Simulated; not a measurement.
# Th₂N₂Te: crystal structure

Th₂N₂Te in the tetragonal space group I4/mmm, with a = 4.106 Å and c = 13.165 Å. This is the relaxed structure, by PBE.

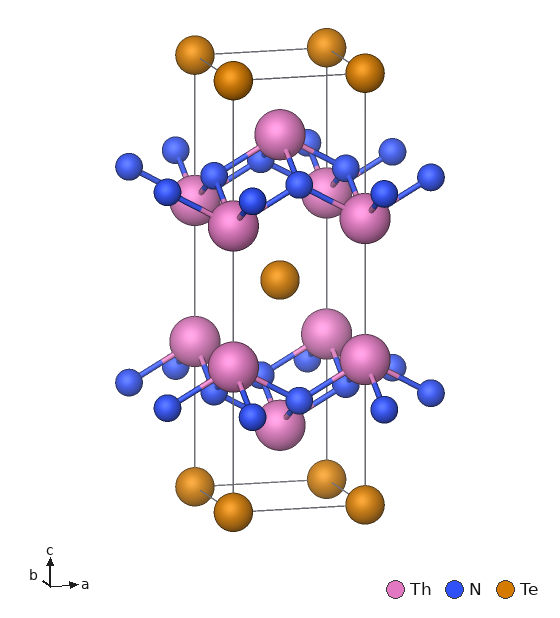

The frame is the conventional cell. Atoms beyond the cell are drawn where they complete the neighbours of those inside.

Around each Th lie four N, 2.35 Å away. Each N is bound to four Th.

With 2 formula units in a cell of 221.9 Å³ the density is 9.27 g/cm³. The relaxed cell's volume is 1.7 % larger than the measured one.

Measured cost: 3.2 min on 2 threads of Arm Neoverse N1, shared host (cell relaxation, PBE, Th2TeN2, 5 atoms, k-mesh 9×9×9, cutoff 420 eV).
